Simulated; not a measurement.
## CHOSi: single-point calculation

CHOSi, multiplicity 2, SMILES OC#[Si], computed with UKS B3LYP-D4/def2-TZVPP.

The geometry is a minimum found at another level. The geometry comes from this level: PBE0-D4/def2-TZVP.

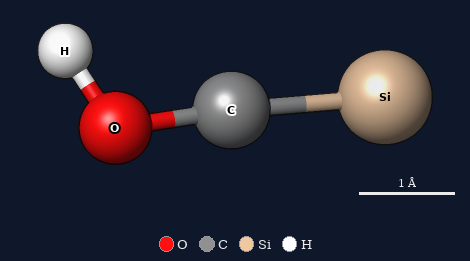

The structure (ball-and-stick view, seen at a tilt). Bond lengths as drawn: C–O 1.29 Å, C–Si 1.69 Å and H–O 0.97 Å.

### Input file
```yaml
crystal:
  periodic: [false, false, false]
  atoms:
    - {symbol: O, position_ang: [-0.718407, 0.445290, -0.525894]}
    - {symbol: C, position_ang: [0.082794, -0.346059, 0.101486]}
    - {symbol: Si, position_ang: [1.062905, -1.468078, 0.890352]}
    - {symbol: H, position_ang: [-0.427292, 1.368836, -0.465955]}
basis:
  gaussian: {orbitals: def2-TZVPP}
magnetization: {spin_polarized: true, initial_magnetization: 1}
hamiltonian: {xc: {name: B3LYP}, dispersion: d4}
```

Launched with:
```bash
dft run in.yaml --threads 2 --pin off --events-out ev --progress --plain --max-ram 4352MiB
```

### What the program printed
```
Functional definition: B3LYP
  name "B3LYP"
  cite "Stephens, Devlin, Chabalowski & Frisch, J. Phys. Chem. 98, 11623 (1994) doi:10.1021/j100096a001"
  cite "Becke, Phys. Rev. A 38, 3098 (1988) doi:10.1103/PhysRevA.38.3098"
  cite "Lee, Yang & Parr, Phys. Rev. B 37, 785 (1988) doi:10.1103/PhysRevB.37.785"
  cite "Vosko, Wilk & Nusair, Can. J. Phys. 58, 1200 (1980) doi:10.1139/p80-159"
  parameter a0 = 0.2
  parameter ax = 0.72
  parameter ac = 0.81
  exchange = (1 - a0 - ax)*slater_x + ax*b88_x + a0*exact_x
  correlation = (1 - ac)*vwn_rpa_c + ac*lyp_c
681 factors; their error is unknown
mean field evaluation 1: about -10969.4770 eV, gradient 3.8e1 eV
mean field evaluation 2: about -10941.1806 eV, gradient 7.8e1 eV
mean field evaluation 4: about -10976.1052 eV, gradient 5.0e0 eV
mean field evaluation 8: about -10976.2360 eV, gradient 1.9e-1 eV
mean field evaluation 16: about -10976.2510 eV, gradient 5.0e-4 eV
mean field evaluation 32: about -10976.2475 eV, gradient 5.7e-1 eV
mean field -10976.25096263 eV, -403.3697829065 hartree, gradient 1.7e-5 eV, S^2 0.753495; 2 other end points of the search recorded, 0 dependent functions left out
reference -10976.25116196 eV, -403.3697902318 hartree; 15, 14 occupied and 103, 104 virtual orbitals, 681 factors
Total energy: -10976.35930907 eV, -403.3737645646 hartree
```

### Key numbers

- outcome: converged
- total energy: −10976.3593 eV
- mean-field energy: −10976.2512 eV
- dispersion energy: −0.1081 eV
- ⟨S²⟩: 0.753
- SCF solution under orbital rotations: stable
- hardware: 2 threads of Arm Neoverse V2, 23 GiB of memory available, shared host
- wall time: 2 s (CPU time 3.9 s)
- peak memory: 0.2 GiB
